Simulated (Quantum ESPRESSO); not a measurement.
**ZrO2 (Cubic zirconia): the LO frequency by hand**

Wanted: the LO mode of ZrO2 (Cubic zirconia) from the TO mode and the field response.

Calculated with Quantum ESPRESSO 7.5; DFT LDA, scalar-relativistic, plane waves, PseudoDojo norm-conserving pseudopotentials.

The database entry behind the starting cell differs from later determinations by our own check (about 0.5 % short), so it need not match the best structure at ambient conditions.

## (1) The relaxed structure

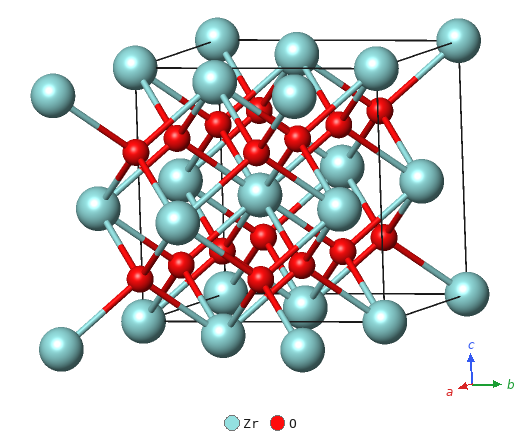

The starting structure, seen slightly off an axis (zirconium light teal, oxygen red). 2×1×1 cells are drawn. This picture shows the conventional cell, with its axes. Some periodic images of atoms are drawn too.

This is the cell after its relaxation at this level of theory, not the database cell from which that began.

## (2) What the response run gave

A linear-response run on the relaxed cell, with the response to an electric field; only its zone-centre results are used. Cutoff 84 Ry, k mesh 8×8×8.

Output:

```text
[banners, grids, parts of the stress and lines that vanish by symmetry left out]
Program PHONON v.7.5
     Reading xml data from directory:

[...]
Exchange-correlation= PW
                           (   1   4   0   0   0   0   0)
[...]
kinetic-energy cut-off    =      84.0000  Ry
     charge density cut-off    =     336.0000  Ry
     convergence threshold     =      1.0E-18
[...]
Exchange-correlation= PW
                           (   1   4   0   0   0   0   0)
[...]
q = (   0.0000000   0.0000000   0.0000000 )
     49 Sym.Ops. (with q -> -q+G )
     G cutoff =  767.2360  (  22219 G-vectors)     FFT grid: ( 40, 40, 40)
     number of k points=    29
[...]
Mode symmetry, O_h (m-3m)  point group:
[...]
Dielectric constant
[...]
End of electric fields calculation
          Dielectric constant in cartesian axis
          (       5.770386386       0.000000000       0.000000000 )
          (       0.000000000       5.770386386       0.000000000 )
          (       0.000000000       0.000000000       5.770386386 )
          Effective charges (d Force / dE) in cartesian axis without acoustic sum rule applied (asr)
           atom    1  Zr    Mean Z*:        5.74223
      Ex  (        5.74223        0.00000        0.00000 )
      Ey  (        0.00000        5.74223        0.00000 )
      Ez  (        0.00000        0.00000        5.74223 )
           atom    2  O     Mean Z*:       -2.87101
      Ex  (       -2.87101       -0.00000       -0.00000 )
      Ey  (       -0.00000       -2.87101       -0.00000 )
      Ez  (       -0.00000       -0.00000       -2.87101 )
           atom    3  O     Mean Z*:       -2.87101
      Ex  (       -2.87101       -0.00000       -0.00000 )
      Ey  (        0.00000       -2.87101        0.00000 )
      Ez  (       -0.00000        0.00000       -2.87101 )
          Effective charges Sum: Mean:        0.00020
[...]
Effective charges (d Force / dE) in cartesian axis with asr applied:
           atom    1  Zr    Mean Z*:        5.74216
[...]
atom    2  O     Mean Z*:       -2.87108
[...]
atom    3  O     Mean Z*:       -2.87108
[...]
Representation #   1 modes #   1   2   3
[...]
End of self-consistent calculation
     Convergence has been achieved
     Representation #   2 modes #   4   5   6
[...]
End of self-consistent calculation
     Convergence has been achieved
     Representation #   3 modes #   7   8   9
[...]
End of self-consistent calculation
     Convergence has been achieved
[...]
Dielectric constant in cartesian axis
          (       5.770386386       0.000000000       0.000000000 )
          (       0.000000000       5.770386386       0.000000000 )
          (       0.000000000       0.000000000       5.770386386 )
          Effective charges (d Force / dE) in cartesian axis without acoustic sum rule applied (asr)
           atom    1  Zr    Mean Z*:        5.74223
      Ex  (        5.74223        0.00000        0.00000 )
      Ey  (        0.00000        5.74223        0.00000 )
      Ez  (        0.00000        0.00000        5.74223 )
           atom    2  O     Mean Z*:       -2.87101
      Ex  (       -2.87101       -0.00000       -0.00000 )
      Ey  (       -0.00000       -2.87101       -0.00000 )
      Ez  (       -0.00000       -0.00000       -2.87101 )
           atom    3  O     Mean Z*:       -2.87101
      Ex  (       -2.87101       -0.00000       -0.00000 )
      Ey  (        0.00000       -2.87101        0.00000 )
      Ez  (       -0.00000        0.00000       -2.87101 )
          Effective charges Sum: Mean:        0.00020
[...]
Effective charges (d Force / dE) in cartesian axis with asr applied:
           atom    1  Zr    Mean Z*:        5.74216
[...]
atom    2  O     Mean Z*:       -2.87108
[...]
atom    3  O     Mean Z*:       -2.87108
[...]
q = (    0.000000000   0.000000000   0.000000000 )
[...]
freq (    1) =       0.039040 [THz] =       1.302230 [cm-1]
     freq (    2) =       0.039040 [THz] =       1.302230 [cm-1]
     freq (    3) =       0.039040 [THz] =       1.302230 [cm-1]
     freq (    4) =       7.944399 [THz] =     264.996637 [cm-1]
     freq (    5) =       7.944399 [THz] =     264.996637 [cm-1]
     freq (    6) =       7.944399 [THz] =     264.996637 [cm-1]
     freq (    7) =      17.472163 [THz] =     582.808635 [cm-1]
     freq (    8) =      17.472163 [THz] =     582.808635 [cm-1]
     freq (    9) =      17.472163 [THz] =     582.808635 [cm-1]
[...]
Mode symmetry, O_h (m-3m)  point group:
     freq (   1-   3) =          1.3  [cm-1]   --> T_1u G_15  G_4- I
     freq (   4-   6) =        265.0  [cm-1]   --> T_1u G_15  G_4- I
     freq (   7-   9) =        582.8  [cm-1]   --> T_2g G_25' G_5+ R

   JOB DONE.
```

```
                       quantity   value
             cell volume Ω (Å³)  31.708
                 mass of Zr (u)  91.224
                  mass of O (u)  15.999
     Born charge of Zr, raw (e)   5.742
      Born charge of O, raw (e)  -2.871
                             ε∞   5.770
ω(TO) after the sum rule (cm⁻¹)   265.0
```

## (3) The calculation

The charges must sum to zero over the cell; taking off their mean, 0.000 e, leaves Z* = 5.742 e on Zr. In the polar mode Zr moves against the two O, so the reduced mass is μ = 91.22 × 32.00 / 123.22 = 23.689 u.

A longitudinal wave builds up a field that adds to the restoring force: ω(LO)² = ω(TO)² + 4π Z*² / (μ Ω ε∞), in Hartree atomic units. With μ = 43182 electron masses and Ω = 213.98 bohr³ the second term is 7.7711e-06 Ha², or 374327 cm⁻² (1 Ha = 219474.6 cm⁻¹).

So ω(LO) = √(70214 + 374327) = 666.7 cm⁻¹, and by the Lyddane-Sachs-Teller relation ε₀ = ε∞ (ω(LO)/ω(TO))² = 36.53.

## (4) Check against the program

The analysis program adds the same non-analytic term to the full matrix, here for q along (1 0 0).

Output:

```text
[banners, grids, parts of the stress and lines that vanish by symmetry left out]
[banner, memory and clock lines left out]
Program DYNMAT v.7.5

     Reading Dynamical Matrix from file g.dyn
     ...Force constants read
     ...epsilon and Z* read

     Polarizability (A^3 units)
     multiply by 0.386081 for Clausius-Mossotti correction
        12.036806    0.000000    0.000000
         0.000000   12.036806    0.000000
         0.000000    0.000000   12.036806

     IR activities are in (D/A)^2/amu units

# mode   [cm-1]    [THz]      IR
    1     -0.00   -0.0000    0.0000
    2     -0.00   -0.0000    0.0000
[...]
8    582.80   17.4719    0.0000
    9    666.74   19.9885   32.1126

[end of the log left out, with the tail of the file of modes that dynmat.x writes under the same name]
```

ε₀ comes from the program's run without a direction of q.

```
    quantity  by hand  program
ω(LO) (cm⁻¹)    666.7    666.7
          ε₀    36.53    36.53
```

## (5) Results

```yaml
to_mode: 265.0 cm⁻¹
lo_mode: 666.7 cm⁻¹
static_dielectric_constant: 36.53
```

In words: The LO mode of ZrO2 (Cubic zirconia) lies at 667 cm⁻¹, 402 cm⁻¹ above the TO mode; the formula meets the program within 0.1 cm⁻¹, as it must for a cubic crystal with one polar mode. ω(LO)² − ω(TO)² goes with Z*²/ε∞: an error of 5 % in ε∞ would move the LO mode by 13.5 cm⁻¹, and semilocal functionals tend to overestimate ε∞. These are harmonic values at zero temperature, at the volume of this functional, for the structure held cubic; stability elsewhere in the zone is no part of this calculation.

Measured cost of this study's runs, whether or not they are used above (LDA, ZrO2, 3 atoms, k-mesh 8×8×8, cutoff 84 Ry), on shared hosts:

| program | run | hardware | runs | wall time |
| --- | --- | --- | --- | --- |
| Quantum ESPRESSO's pw.x | SCF | 4 MPI ranks of Intel Xeon 6975P-C (Granite Rapids) | 1 | 5.9 s |
| Quantum ESPRESSO's ph.x | phonons by linear response | 4 MPI ranks of Intel Xeon 6975P-C (Granite Rapids) | 1 | 1.7 min |
| Quantum ESPRESSO's dynmat.x | zone-centre modes, IR and Raman | 1 thread of Intel Xeon 6975P-C (Granite Rapids) | 2 | 0.63 to 0.64 s each |

Each time is that of one step. Some steps read the files of earlier runs, which need not all be listed here.

[Host names and launcher messages were left out of these logs when they were recorded.]

[Logs are printed without paths, hosts, clocks, repeated set-up lines and the standing remarks that a program may print on its own settings, such as how far it seeks lower states.]

[Hosts, paths, dates, database ids (printed as entryN), source tags and the programs' standing remarks are cut or masked in the printed files.]
